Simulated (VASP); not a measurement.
# Li2ZnCl4 (Fd-3m): formation energy of the defect Li_Zn, part 3 of 6

Aim: the formation energy and local structure of the defect Li_Zn in Li2ZnCl4 (Fd-3m). The start is a computed cell from the Materials Project.

VASP 6.6.1, plane waves and PAW; the level of theory is named at each step.

So far. Step 2 (The host at zero pressure): The run ended after 7 ionic steps, 0.007 eV below its first step, once forces and stress met EDIFFG = -0.02.

### Step 4. The supercell without the defect

Level of this step: PBEsol; plane waves and PAW (Li, Zn, Cl) (VASP).

System of this step: Li2ZnCl4 (Fd-3m). The cell holds 56 atoms: 16 Li, 8 Zn and 32 Cl. Its edges and angles: a = 10.237 Å, b = 10.237 Å, c = 10.237 Å, α = 90.0°, β = 90.0°, γ = 90.0°. It derives from Li2ZnCl4 (Li2ZnCl4 (Fd-3m)).

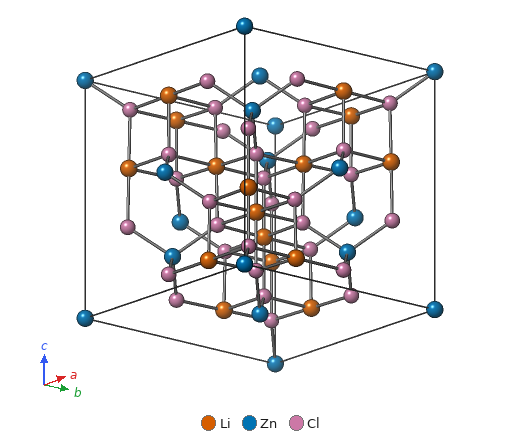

The cell of this step (lithium orange, zinc blue, chlorine pink). Bonds to atoms that aren't drawn are left out. Some periodic images of atoms are drawn too.

The same cell, mesh and cutoff without the defect give the energy to subtract and, in a gapped host, the band edges to count from, so that most errors cancel.

INCAR reads:

```
SYSTEM = Li2ZnCl4
PREC = Normal
ENCUT = 300
EDIFF = 1E-05
NELM = 120
ISMEAR = 0
SIGMA = 0.05
LREAL = Auto
ALGO = Fast
GGA = PS
LORBIT = 11
LWAVE = .FALSE.
LCHARG = .FALSE.
NCORE = 4
```

POSCAR reads:

```
Li2ZnCl4
1.0
   10.2365805708      0.0000000000      0.0000000000
    0.0000000000     10.2365805708      0.0000000000
    0.0000000000      0.0000000000     10.2365805708
Li Zn Cl
16 8 32
Direct
    0.3750000000      0.3750000000      0.6250000000
    0.8750000000      0.8750000000      0.6250000000
    0.8750000000      0.3750000000      0.1250000000
    0.3750000000      0.8750000000      0.1250000000
    0.3750000000      0.6250000000      0.3750000000
    0.8750000000      0.1250000000      0.3750000000
    0.8750000000      0.6250000000      0.8750000000
    0.3750000000      0.1250000000      0.8750000000
    0.6250000000      0.6250000000      0.6250000000
    0.1250000000      0.1250000000      0.6250000000
    0.1250000000      0.6250000000      0.1250000000
    0.6250000000      0.1250000000      0.1250000000
    0.6250000000      0.3750000000      0.3750000000
    0.1250000000      0.8750000000      0.3750000000
    0.1250000000      0.3750000000      0.8750000000
    0.6250000000      0.8750000000      0.8750000000
    0.0000000000      0.0000000000      0.0000000000
    0.5000000000      0.5000000000      0.0000000000
    0.5000000000      0.0000000000      0.5000000000
    0.0000000000      0.5000000000      0.5000000000
    0.2500000000      0.2500000000      0.2500000000
    0.7500000000      0.7500000000      0.2500000000
    0.7500000000      0.2500000000      0.7500000000
    0.2500000000      0.7500000000      0.7500000000
    0.3783064570      0.6216935380      0.6216935380
    0.8783064570      0.1216935380      0.6216935380
    0.8783064570      0.6216935380      0.1216935380
    0.3783064570      0.1216935380      0.1216935380
    0.8716935430      0.8716935430      0.8716935430
    0.3716935430      0.3716935430      0.8716935430
    0.3716935430      0.8716935430      0.3716935430
    0.8716935430      0.3716935430      0.3716935430
    0.3783064570      0.3783064570      0.3783064570
    0.8783064570      0.8783064570      0.3783064570
    0.8783064570      0.3783064570      0.8783064570
    0.3783064570      0.8783064570      0.8783064570
    0.8716935430      0.6283064619      0.6283064619
    0.3716935430      0.1283064619      0.6283064619
    0.3716935430      0.6283064619      0.1283064619
    0.8716935430      0.1283064619      0.1283064619
    0.6283064619      0.8716935430      0.6283064619
    0.1283064619      0.3716935430      0.6283064619
    0.1283064619      0.8716935430      0.1283064619
    0.6283064619      0.3716935430      0.1283064619
    0.6283064619      0.6283064619      0.8716935430
    0.1283064619      0.1283064619      0.8716935430
    0.1283064619      0.6283064619      0.3716935430
    0.6283064619      0.1283064619      0.3716935430
    0.6216935380      0.3783064570      0.6216935380
    0.1216935380      0.8783064570      0.6216935380
    0.1216935380      0.3783064570      0.1216935380
    0.6216935380      0.8783064570      0.1216935380
    0.6216935380      0.6216935380      0.3783064570
    0.1216935380      0.1216935380      0.3783064570
    0.1216935380      0.6216935380      0.8783064570
    0.6216935380      0.1216935380      0.8783064570
```

KPOINTS reads:

```
Automatic mesh
0
Gamma
1 1 1
0 0 0
```

PAW data sets: Li, Zn and Cl (PBE family, release 64).

On the command line:

```bash
> mpirun -np 4 vasp_gam
```

Output:

```text
[banner, memory and clock lines left out]
running    4 mpi-ranks, on    1 nodes
 distrk:  each k-point on    4 cores,    1 groups
 distr:  one band on    4 cores,    1 groups

 POSCAR found type information on POSCAR LiZnCl
 POSCAR found :  3 types and      56 ions
 [... a notice as in an earlier step ...]

 LDA part: xc-table for (Slater+PW92), standard interpolation
 POSCAR, INCAR and KPOINTS ok, starting setup
 FFT: planning ... GRIDC
 FFT: planning ... GRID_SOFT
 FFT: planning ... GRID
 WAVECAR not read
 entering main loop
       N       E                     dE             d eps       ncg     rms          rms(c)
DAV:   1     0.341837586113E+04    0.34184E+04   -0.11085E+05   402   0.121E+03
DAV:   2     0.419003440682E+03   -0.29994E+04   -0.28722E+04   458   0.341E+02
DAV:   3    -0.165892043760E+03   -0.58490E+03   -0.57511E+03   451   0.157E+02
DAV:   4    -0.201480440751E+03   -0.35588E+02   -0.35413E+02   468   0.449E+01
DAV:   5    -0.202260797533E+03   -0.78036E+00   -0.77840E+00   476   0.743E+00    0.206E+01
RMM:   6    -0.193589636317E+03    0.86712E+01   -0.22010E+01   452   0.103E+01    0.178E+01
RMM:   7    -0.192849515787E+03    0.74012E+00   -0.12117E+01   466   0.672E+00    0.757E+00
RMM:   8    -0.192986261709E+03   -0.13675E+00   -0.21285E+00   489   0.330E+00    0.450E+00
RMM:   9    -0.192955646814E+03    0.30615E-01   -0.74265E-01   464   0.254E+00    0.134E+00
RMM:  10    -0.192941595356E+03    0.14051E-01   -0.15648E-01   464   0.116E+00    0.292E-01
RMM:  11    -0.192946348705E+03   -0.47533E-02   -0.50768E-02   502   0.435E-01    0.269E-01
RMM:  12    -0.192949921084E+03   -0.35724E-02   -0.30884E-02   472   0.291E-01    0.303E-01
RMM:  13    -0.192946439814E+03    0.34813E-02   -0.81517E-03   460   0.204E-01    0.732E-02
RMM:  14    -0.192946499545E+03   -0.59730E-04   -0.15908E-03   477   0.815E-02    0.462E-02
RMM:  15    -0.192946537042E+03   -0.37497E-04   -0.92905E-04   466   0.586E-02    0.231E-02
RMM:  16    -0.192946546386E+03   -0.93442E-05   -0.16052E-04   423   0.328E-02    0.264E-02
RMM:  17    -0.192946527106E+03    0.19280E-04   -0.46950E-05   400   0.157E-02    0.146E-02
RMM:  18    -0.192946525804E+03    0.13014E-05   -0.84077E-06   292   0.700E-03
   1 F= -.19294653E+03 E0= -.19294653E+03  d E =-.168387E-13
```

Wall time 17 s (4 MPI ranks of Intel Xeon 6975P-C (Granite Rapids), shared host); peak memory 0.7 GiB.

From OUTCAR (step 4):

```text
  LATTYP: Found a simple cubic cell.
 ALAT       =    10.2365805708

 Found      1 irreducible k-points:

   k-points           NKPTS =      1   k-points in BZ     NKDIM =      1   number of bands    NBANDS=    201

   ENCUT  =  300.0 eV  22.05 Ry    4.70 a.u.  14.46 14.46 14.46*2*pi/ulx,y,z

   NELECT =     336.0000    total number of electrons

 E-fermi :   0.4713

 k-point     1 :       0.0000    0.0000    0.0000
  band No.  band energies     occupation
    ...
    164      -0.0182      2.00000
    165      -0.0182      2.00000
    166       0.2009      2.00000
    167       0.2009      2.00000
    168       0.2009      2.00000
    169       4.3966      0.00000
    170       4.5220      0.00000
    171       6.1657      0.00000
    172       6.1657      0.00000
    173       6.1657      0.00000
    ...

  Total       -1.2904377     -1.2904377     -1.2904377     -0.0000000      0.0000000     -0.0000000
  in kB       -1.9274490     -1.9274490     -1.9274490     -0.0000000      0.0000000     -0.0000000
  external PRESSURE =      -1.9274490 kB  Pullay stress =       0.0000000 kB

  energy-cutoff  :      300.00
  volume of cell :     1072.67
      direct lattice vectors                 reciprocal lattice vectors
    10.236580571  0.000000000  0.000000000     0.097688871  0.000000000  0.000000000
     0.000000000 10.236580571  0.000000000     0.000000000  0.097688871  0.000000000
     0.000000000  0.000000000 10.236580571     0.000000000  0.000000000  0.097688871

 POSITION                                       TOTAL-FORCE (eV/Angst)
 -----------------------------------------------------------------------------------
      3.83872      3.83872      6.39786         0.000000     -0.000000     -0.000000
      8.95701      8.95701      6.39786         0.000000     -0.000000     -0.000000
      8.95701      3.83872      1.27957         0.000000     -0.000000     -0.000000
      3.83872      8.95701      1.27957         0.000000     -0.000000     -0.000000
      3.83872      6.39786      3.83872         0.000000     -0.000000     -0.000000
      8.95701      1.27957      3.83872         0.000000     -0.000000     -0.000000
      8.95701      6.39786      8.95701         0.000000     -0.000000     -0.000000
      3.83872      1.27957      8.95701         0.000000     -0.000000     -0.000000
      6.39786      6.39786      6.39786         0.000000     -0.000000     -0.000000
      1.27957      1.27957      6.39786         0.000000     -0.000000     -0.000000
      1.27957      6.39786      1.27957         0.000000     -0.000000     -0.000000
      6.39786      1.27957      1.27957         0.000000     -0.000000     -0.000000
      6.39786      3.83872      3.83872         0.000000     -0.000000     -0.000000
      1.27957      8.95701      3.83872         0.000000     -0.000000     -0.000000
      1.27957      3.83872      8.95701         0.000000     -0.000000     -0.000000
      6.39786      8.95701      8.95701         0.000000     -0.000000     -0.000000
      0.00000      0.00000      0.00000         0.000000     -0.000000     -0.000000
      5.11829      5.11829      0.00000         0.000000     -0.000000     -0.000000
      5.11829      0.00000      5.11829         0.000000     -0.000000     -0.000000
      0.00000      5.11829      5.11829         0.000000     -0.000000     -0.000000
      2.55915      2.55915      2.55915         0.000000     -0.000000     -0.000000
      7.67744      7.67744      2.55915         0.000000     -0.000000     -0.000000
      7.67744      2.55915      7.67744         0.000000     -0.000000     -0.000000
      2.55915      7.67744      7.67744         0.000000     -0.000000     -0.000000
      3.87256      6.36402      6.36402        -0.001180      0.001180      0.001180
      8.99085      1.24573      6.36402        -0.001180      0.001180      0.001180
      8.99085      6.36402      1.24573        -0.001180      0.001180      0.001180
      3.87256      1.24573      1.24573        -0.001180      0.001180      0.001180
      8.92316      8.92316      8.92316         0.001180      0.001180      0.001180
      3.80487      3.80487      8.92316         0.001180      0.001180      0.001180
      3.80487      8.92316      3.80487         0.001180      0.001180      0.001180
      8.92316      3.80487      3.80487         0.001180      0.001180      0.001180
      3.87256      3.87256      3.87256        -0.001180     -0.001180     -0.001180
      8.99085      8.99085      3.87256        -0.001180     -0.001180     -0.001180
      8.99085      3.87256      8.99085        -0.001180     -0.001180     -0.001180
      3.87256      8.99085      8.99085        -0.001180     -0.001180     -0.001180
      8.92316      6.43171      6.43171         0.001180     -0.001180     -0.001180
      3.80487      1.31342      6.43171         0.001180     -0.001180     -0.001180
[...]
-----------------------------------------------------------------------------------
    total drift:                                0.000008      0.000008      0.000008

  FREE ENERGIE OF THE ION-ELECTRON SYSTEM (eV)
  ---------------------------------------------------
  free  energy   TOTEN  =      -192.9465258044 eV

  energy  without entropy=     -192.9465258044  energy(sigma->0) =     -192.94652580

 total charge
# of ion       s       p       d       tot
------------------------------------------
    1        0.065   0.124   0.000   0.189
    2        0.065   0.124   0.000   0.189
    3        0.065   0.124   0.000   0.189
    4        0.065   0.124   0.000   0.189
    5        0.065   0.124   0.000   0.189
    6        0.065   0.124   0.000   0.189
    7        0.065   0.124   0.000   0.189
    8        0.065   0.124   0.000   0.189
    9        0.065   0.124   0.000   0.189
   10        0.065   0.124   0.000   0.189
   11        0.065   0.124   0.000   0.189
   12        0.065   0.124   0.000   0.189
   13        0.065   0.124   0.000   0.189
   14        0.065   0.124   0.000   0.189
   15        0.065   0.124   0.000   0.189
   16        0.065   0.124   0.000   0.189
   17        0.462   0.441   9.837  10.740
   18        0.462   0.441   9.837  10.740
   19        0.462   0.441   9.837  10.740
   20        0.462   0.441   9.837  10.740
   21        0.462   0.441   9.837  10.740
   22        0.462   0.441   9.837  10.740
   23        0.462   0.441   9.837  10.740
   24        0.462   0.441   9.837  10.740
   25        1.579   3.554   0.000   5.134
   26        1.579   3.554   0.000   5.134
   27        1.579   3.554   0.000   5.134
   28        1.579   3.554   0.000   5.134
   29        1.579   3.554   0.000   5.134
   30        1.579   3.554   0.000   5.134
   31        1.579   3.554   0.000   5.134
   32        1.579   3.554   0.000   5.134
   33        1.579   3.554   0.000   5.134
   34        1.579   3.554   0.000   5.134
   35        1.579   3.554   0.000   5.134
   36        1.579   3.554   0.000   5.134
   37        1.579   3.554   0.000   5.134
[...]
--------------------------------------------------
tot         55.274 119.246  78.697 253.217

[... 3 parts as in an earlier step ...]

[... 3 further parts left out ...]
```

Numbers from this step:

- electronic cycles: 18
- electrons: 336
- free energy (TOTEN): -192.9465 eV
- Fermi energy: 0.4713 eV
- gap on the k-mesh: 4.196 eV

No direct gap is given, since this cell folds other wave vectors onto the zone centre.

The perfect cell has a gap of 4.20 eV on this mesh, with its valence-band top at 0.201 eV, and charged states follow.

(Continued in part 4 of 6.)

[Lines on the potential files, build, host, timing and source positions are cut from VASP's logs without a mark.]

[Logs are printed without paths, hosts, clocks, repeated set-up lines and the standing remarks that a program may print on its own settings, such as how far it seeks lower states.]

[Hosts, paths, dates, database ids (printed as entryN), source tags and the programs' standing remarks are cut or masked in the printed files.]

[Runs that stopped without an error message from VASP are left out.]

[In band tables of VASP the shares of atoms and orbitals are scaled to a sum of 1 inside the atoms' spheres.]
